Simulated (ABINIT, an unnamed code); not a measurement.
**Converging GW for GeS (Pnma) in ABINIT**

Wanted: a converged G0W0 gap of GeS (Pnma), or an estimate of the limit.

Main program and level: ABINIT 10.8.3; PBE and many-body steps on it, plane waves.

## Step 1: The starting structure

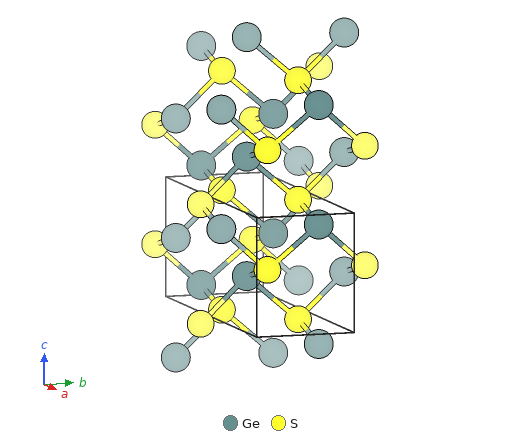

The starting structure, seen slightly off an axis (germanium teal, sulfur yellow). 1×1×2 cells are drawn. Some periodic images of atoms are drawn too.

The cell and positions come from the Crystallography Open Database and are kept as given unless a step says otherwise.

## Step 2: Empty states on the mesh, 1×4×4 mesh, 211 bands

This step: ABINIT 10.8.3; DFT, PBE, plane waves, norm-conserving pseudopotentials.

The sums over transitions need many empty states on a uniform mesh; this step solves for them.

The input, run.abi:

```
acell 3*1.0 Angstrom
rprim 
  10.481000000000 0.000000000000 0.000000000000
  0.000000000000 3.646000000000 0.000000000000
  0.000000000000 0.000000000000 4.299000000000
ntypat 2
znucl 32 16
natom 8
typat 1 1 1 1 2 2 2 2
xred 
  0.122100000000 0.250000000000 0.127700000000
  0.377900000000 0.750000000000 0.627700000000
  0.622100000000 0.250000000000 0.372300000000
  0.877900000000 0.750000000000 0.872300000000
  0.849500000000 0.250000000000 0.502300000000
  0.650500000000 0.750000000000 0.002300000000
  0.349500000000 0.250000000000 0.997700000000
  0.150500000000 0.750000000000 0.497700000000
pp_dirpath "pseudos"
pseudos "Ge.upf, S.upf"
ecut 56
ngkpt 1 4 4
nshiftk 1
shiftk 0 0 0
kptopt 1
chksymbreak 0
iscf -2
irdden 1
istwfk *1
nband 211
nbdbuf 18
tolwfr 1e-09
nstep 60
prtvol 0
indata_prefix "in"
outdata_prefix "out"
tmpdata_prefix "tmp"
```

Started as:

```
> OMP_NUM_THREADS=1 mpirun -n 8 abinit run.abi > log
```

Numbers of over 12 decimals in the logs are rounded to 6 here.

The program printed:

```text
.Version 10.8.3 of ABINIT. v10.8.2 released Aug 2026.

 Symmetries : space group Pn m a (# 62); Bravais oP (primitive ortho.)
[... echo of the input left out ...]
== DATASET  1 ==================================================================
-   mpi_nproc: 8, omp_nthreads: 1 (-1 if OMP is not activated)
-    --> not optimal distribution: autoparal keyword recommended in input file <--

--- !DatasetInfo
iteration_state: {dtset: 1, }
dimensions: {natom: 8, nkpt: 9, mband: 211, nsppol: 1, nspinor: 1, nspden: 1, mpw: 22228, }
cutoff_energies: {ecut:  56.0, pawecutdg:  -1.0, }
[...]
1.79428    1.79914    1.79979    1.80036    1.80440    1.82076    1.82263    1.82327
   1.84029    1.84566    1.84685    1.87044    1.87096    1.87212    1.87881    1.89247
   1.89590    1.89982    1.90714
 prteigrs : prtvol=0 or 1, do not print more k-points.

== END DATASET(S) ==============================================================
================================================================================

 -outvars: echo values of variables after computation  --------
            nband         211
             nkpt           9
          spgroup          62
 [... the other variables as echoed above ...]

 Calculation completed.
```

Wall time 5 min (8 MPI ranks of AMD EPYC 9R45, shared host); peak memory 1.6 GiB; 40 min of CPU time.

Numbers from this step:

| Property | Result |
| --- | --- |
| gap | 1.130 eV |
| k of the valence top | 0, 0, 0 |
| k of the conduction bottom | 0, 0, 0 |
| least direct gap | 1.130 eV |
| k points computed | 9 |
| lowest point of the top converged band, above the valence top | 42.83 eV |

On this mesh the gap is 1.130 eV.

The density comes from a self-consistent run that is not shown.

## Step 3: Screening, 1×4×4 mesh, 73 bands, screening to 62.6 eV

The RPA dielectric matrix is built and inverted for each q.

This step: RPA screening on PBE, plane waves, norm-conserving pseudopotentials.

run.abi, as its differences from that of step 2:

```diff
@@ -26,10 +26,11 @@
 chksymbreak 0
-iscf -2
-irdden 1
 istwfk *1
-nband 211
-nbdbuf 18
-tolwfr 1e-09
-nstep 60
-prtvol 0
+occopt 1
+irdwfk 1
+optdriver 3
+nband 73
+ecuteps 2.3
+inclvkb 2
+awtr 1
+symchi 1
 indata_prefix "in"
```

The program printed:

```text
.Version 10.8.3 of ABINIT. v10.8.2 released Aug 2026.

 Symmetries : space group Pn m a (# 62); Bravais oP (primitive ortho.)
[... echo of the input left out ...]
== DATASET  1 ==================================================================
-   mpi_nproc: 8, omp_nthreads: 1 (-1 if OMP is not activated)

--- !DatasetInfo
iteration_state: {dtset: 1, }
dimensions: {natom: 8, nkpt: 9, mband: 73, nsppol: 1, nspinor: 1, nspden: 1, mpw: 22228, }
cutoff_energies: {ecut:  56.0, pawecutdg:  -1.0, }
electrons: {nelect:   1.12000000E+02, charge:   0.00000000E+00, occopt:   1.00000000E+00, tsmear:   1.00000000E-02, }

 SCREENING: Calculation of the susceptibility and dielectric matrices

 Based on a program developped by R.W. Godby, V. Olevano, G. Onida, and L. Reining.
 Incorporated in ABINIT by V. Olevano, G.-M. Rignanese, and M. Torrent.
.Using double precision arithmetic ; gwpc =  8

[... cell and pseudopotentials left out ...]
--------------------------------------------------------------------------------

 ==== K-mesh for the wavefunctions ====
 Number of points in the irreducible wedge :     9
[... list of points left out ...]
 Together with  8 symmetry operations and time-reversal symmetry
 yields    16 points in the full Brillouin Zone.

 ==== Q-mesh for the screening function ====
 Number of points in the irreducible wedge :     9
[... list of points left out ...]
 Together with  8 symmetry operations and time-reversal symmetry
 yields    16 points in the full Brillouin Zone.

 setmesh: FFT mesh size selected  =    90x   30x   36
          total number of points  =        97200

 vcoul_init : cutoff-mode = AUXILIARY_FUNCTION
 q-points for optical limit:   1
     1)      0.000010    0.000020    0.000030

- screening: taking advantage of time-reversal symmetry
- Maximum band index for partially occupied states nbvw = 56
- Remaining bands to be divided among processors   nbcw = 17
- Number of bands treated by each node ~2

 Number of electrons calculated from density =  112.0000; Expected =  112.0000
 average of density, n =  0.101026
 r_s =    1.3320
 omega_plasma =   30.6601 [eV]

 calculating chi0 at frequencies [eV] :
  1    0.000000E+00    0.000000E+00
  2    0.000000E+00    3.066005E+01

--------------------------------------------------------------------------------
  q-point number  1        q = ( 0.000000, 0.000000, 0.000000) [r.l.u.]
--------------------------------------------------------------------------------
[... chi0 elements left out ...]
 For q-point:  0.000010 0.000020 0.000030
  dielectric constant =  11.6463
  dielectric constant without local fields =  13.3779

  Average fulfillment of the sum rule on Im[epsilon] for q-point    1 :     14.54  [%]
[... wings left out ...]
  q-point number  2        q = ( 0.000000, 0.250000, 0.000000) [r.l.u.]
--------------------------------------------------------------------------------
[... chi0 elements left out ...]
  Average fulfillment of the sum rule on Im[epsilon] for q-point    2 :     17.63  [%]

 [... 7 further q-points ...]
```

Run time: 31 s. Hardware: 8 MPI ranks; peak memory 8.6 GiB.

Numbers from this step:

| Property | Result |
| --- | --- |
| ε∞ with local fields, on this mesh, along the program's q direction | 11.65 |
| the same without local fields | 13.38 |
| plasma frequency | 30.66 eV |
| plane waves in the screening matrix | 189 |

Local fields lower ε∞ by 13 %. On a Γ-centred mesh this coarse the value itself is usually too large, while a short band sum pulls it down.

## Step 4: 73 bands, 62.6 eV

The self-energy is evaluated for the states that the input lists, and the levels follow from it, in one-shot runs by the linearised quasiparticle equation.

This step: G0W0 on PBE, plane waves, norm-conserving pseudopotentials.

run.abi, as its differences from that of step 3:

```diff
@@ -29,8 +29,15 @@
 irdwfk 1
-optdriver 3
+optdriver 4
 nband 73
+gwcalctyp 0
+ecutsigx 56
+symsigma 1
+nkptgw 1
+kptgw 
+  0.0000000000 0.0000000000 0.0000000000
+bdgw 
+  55 58
 ecuteps 2.3
-inclvkb 2
-awtr 1
-symchi 1
+irdscr 1
+ppmodel 1
 indata_prefix "in"
```

The program printed:

```text
.Version 10.8.3 of ABINIT. v10.8.2 released Aug 2026.

 Symmetries : space group Pn m a (# 62); Bravais oP (primitive ortho.)
[... echo of the input left out ...]
== DATASET  1 ==================================================================
-   mpi_nproc: 8, omp_nthreads: 1 (-1 if OMP is not activated)

--- !DatasetInfo
iteration_state: {dtset: 1, }
dimensions: {natom: 8, nkpt: 9, mband: 73, nsppol: 1, nspinor: 1, nspden: 1, mpw: 22228, }
cutoff_energies: {ecut:  56.0, pawecutdg:  -1.0, }
electrons: {nelect:   1.12000000E+02, charge:   0.00000000E+00, occopt:   1.00000000E+00, tsmear:   1.00000000E-02, }

 SIGMA: Calculation of the GW corrections

 Based on a program developped by R.W. Godby, V. Olevano, G. Onida, and L. Reining.
 Incorporated in ABINIT by V. Olevano, G.-M. Rignanese, and M. Torrent.
.Using double precision arithmetic ; gwpc =  8

[... cell and pseudopotentials left out ...]
--------------------------------------------------------------------------------

 ==== K-mesh for the wavefunctions ====
 Number of points in the irreducible wedge :     9
[... list of points left out ...]
 Together with  8 symmetry operations and time-reversal symmetry
 yields    16 points in the full Brillouin Zone.

 ==== Q-mesh for screening function ====
 Number of points in the irreducible wedge :     9
[... list of points left out ...]
 Together with  8 symmetry operations and time-reversal symmetry
 yields    16 points in the full Brillouin Zone.

 vcoul_init : cutoff-mode = AUXILIARY_FUNCTION
 q-points for optical limit:   1
     1)      0.000010    0.000020    0.000030
 setmesh: FFT mesh size selected  =   144x   50x   60
          total number of points  =       432000

 Number of electrons calculated from density =  112.0000; Expected =  112.0000
 average of density, n =  0.101026
 r_s =    1.3320
 omega_plasma =   30.6601 [eV]

 === KS Band Gaps ===
  >>>> For spin  1
   Minimum direct gap =   1.1304 [eV], located at k-point      :   0.0000  0.0000  0.0000
   Fundamental gap    =   1.1304 [eV], Top of valence bands at :   0.0000  0.0000  0.0000
                                       Bottom of conduction at :   0.0000  0.0000  0.0000
 SIGMA fundamental parameters:
 PLASMON POLE MODEL  1
 number of plane-waves for SigmaX                22179
 number of plane-waves for SigmaC and W            189
 number of plane-waves for wavefunctions         22179
 number of bands                                    73
 number of independent spin polarizations            1
 number of spinorial components                      1
 number of k-points in IBZ                           9
 number of q-points in IBZ                           9
 number of symmetry operations                       8
 number of k-points in BZ                           16
 number of q-points in BZ                           16
 number of frequencies for dSigma/dE                 9
 frequency step for dSigma/dE [eV]                0.25
 number of omega for Sigma on real axis              0
 max omega for Sigma on real axis  [eV]           0.00
 zcut for avoiding poles [eV]                     0.10

 EPSILON^-1 parameters (SCR file):
 dimension of the eps^-1 matrix on file            189
 dimension of the eps^-1 matrix used               189
 number of plane-waves for wavefunctions         22179
 number of bands                                    73
 number of q-points in IBZ                           9
 number of frequencies                               2
 number of real frequencies                          1
 number of imag frequencies                          1

 matrix elements of self-energy operator (all in [eV])

 Perturbative Calculation

--- !SelfEnergy_ee
iteration_state: {dtset: 1, }
kpoint     : [   0.000,    0.000,    0.000, ]
spin       : 1
KS_gap     :    1.130
QP_gap     :    1.845
Delta_QP_KS:    0.714
data: !SigmaeeData |
     Band     E0 <VxcDFT>   SigX SigC(E0)      Z dSigC/dE  Sig(E)    E-E0       E
       55   4.585 -12.822 -15.084   3.103   0.779  -0.284 -12.167   0.655   5.240
       56   5.425 -13.493 -15.301   2.863   0.784  -0.275 -12.665   0.828   6.253
       57   6.555 -11.378  -7.293  -2.169   0.805  -0.242  -9.836   1.542   8.098
       58   8.006 -11.106  -6.967  -2.164   0.811  -0.233  -9.505   1.601   9.608

== END DATASET(S) ==============================================================
================================================================================

 -outvars: echo values of variables after computation  --------
           etotal      0.0000000000E+00
            nband          73
             nkpt           9
          spgroup          62
 [... the other variables as echoed above ...]

 Calculation completed.
```

Run time: 5.3 s. Hardware: 8 MPI ranks; peak memory 1.2 GiB.

Numbers from this step:

| Property | Result |
| --- | --- |
| G0W0 gap on the points computed | 1.845 eV |
| starting gap on the mesh | 1.130 eV |
| k of the valence top | 0, 0, 0 |
| k of the conduction bottom | 0, 0, 0 |
| Z at the valence top | 0.784 |
| Z at the conduction bottom | 0.805 |
| least direct G0W0 gap on the computed points | 1.845 eV |

The gap on the mesh goes from 1.13 eV to 1.85 eV, a correction of +0.71 eV.

## Step 5: Screening, 1×4×4 mesh, 111 bands, screening to 114.3 eV

This step: RPA screening on PBE, plane waves, norm-conserving pseudopotentials.

run.abi, as its differences from that of step 4:

```diff
@@ -29,15 +29,8 @@
 irdwfk 1
-optdriver 4
-nband 73
-gwcalctyp 0
-ecutsigx 56
-symsigma 1
-nkptgw 1
-kptgw 
-  0.0000000000 0.0000000000 0.0000000000
-bdgw 
-  55 58
-ecuteps 2.3
-irdscr 1
-ppmodel 1
+optdriver 3
+nband 111
+ecuteps 4.2
+inclvkb 2
+awtr 1
+symchi 1
 indata_prefix "in"
```

The program printed:

```text
.Version 10.8.3 of ABINIT. v10.8.2 released Aug 2026.

 Symmetries : space group Pn m a (# 62); Bravais oP (primitive ortho.)
[... echo of the input left out ...]
== DATASET  1 ==================================================================
-   mpi_nproc: 8, omp_nthreads: 1 (-1 if OMP is not activated)

--- !DatasetInfo
iteration_state: {dtset: 1, }
dimensions: {natom: 8, nkpt: 9, mband: 111, nsppol: 1, nspinor: 1, nspden: 1, mpw: 22228, }
cutoff_energies: {ecut:  56.0, pawecutdg:  -1.0, }
electrons: {nelect:   1.12000000E+02, charge:   0.00000000E+00, occopt:   1.00000000E+00, tsmear:   1.00000000E-02, }

 SCREENING: Calculation of the susceptibility and dielectric matrices

 Based on a program developped by R.W. Godby, V. Olevano, G. Onida, and L. Reining.
 Incorporated in ABINIT by V. Olevano, G.-M. Rignanese, and M. Torrent.
.Using double precision arithmetic ; gwpc =  8

[... cell and pseudopotentials left out ...]
--------------------------------------------------------------------------------

 ==== K-mesh for the wavefunctions ====
 Number of points in the irreducible wedge :     9
[... list of points left out ...]
 Together with  8 symmetry operations and time-reversal symmetry
 yields    16 points in the full Brillouin Zone.

 ==== Q-mesh for the screening function ====
 Number of points in the irreducible wedge :     9
[... list of points left out ...]
 Together with  8 symmetry operations and time-reversal symmetry
 yields    16 points in the full Brillouin Zone.

 setmesh: FFT mesh size selected  =    90x   30x   36
          total number of points  =        97200

 vcoul_init : cutoff-mode = AUXILIARY_FUNCTION
 q-points for optical limit:   1
     1)      0.000010    0.000020    0.000030

- screening: taking advantage of time-reversal symmetry
- Maximum band index for partially occupied states nbvw = 56
- Remaining bands to be divided among processors   nbcw = 55
- Number of bands treated by each node ~6

 Number of electrons calculated from density =  112.0000; Expected =  112.0000
 average of density, n =  0.101026
 r_s =    1.3320
 omega_plasma =   30.6601 [eV]

 calculating chi0 at frequencies [eV] :
  1    0.000000E+00    0.000000E+00
  2    0.000000E+00    3.066005E+01

--------------------------------------------------------------------------------
  q-point number  1        q = ( 0.000000, 0.000000, 0.000000) [r.l.u.]
--------------------------------------------------------------------------------
[... chi0 elements left out ...]
 For q-point:  0.000010 0.000020 0.000030
  dielectric constant =  11.7602
  dielectric constant without local fields =  13.6592

  Average fulfillment of the sum rule on Im[epsilon] for q-point    1 :     24.95  [%]
[... wings left out ...]
  q-point number  2        q = ( 0.000000, 0.250000, 0.000000) [r.l.u.]
--------------------------------------------------------------------------------
[... chi0 elements left out ...]
  Average fulfillment of the sum rule on Im[epsilon] for q-point    2 :     27.11  [%]

 [... 7 further q-points ...]
```

The job ended after 69 s (8 MPI ranks; peak memory 10 GiB; 9.2 min of CPU time).

Numbers from this step:

```
ε∞ with local fields, on this mesh, along the program's q direction : 11.76
the same without local fields                                       : 13.66
plasma frequency                                                    : 30.66 eV
plane waves in the screening matrix                                 : 455
```

(Continued in part 2 of 2.)

[Paths, hosts, dates, memory and timing lines, banners, echoed tables and standing remarks are left out of the program output.]

[Logs are printed without paths, hosts, clocks, repeated set-up lines and the standing remarks that a program may print on its own settings, such as how far it seeks lower states.]

[Runs of the session that timed out or met a known fault of the program may be left out.]

[Hosts, paths, dates, database ids (printed as entryN), source tags and the programs' standing remarks are cut or masked in the printed files.]

[G0W0 gaps are taken among the corrected bands and points alone; a level outside them can change the order at an edge.]

[Where the unnamed code stands beside ABINIT at settings called matched, ABINIT's density can come from a denser mesh and the files from another edition; pairs whose starting gaps differed by over 0.03 eV were left out, so agreement reads better than it is.]
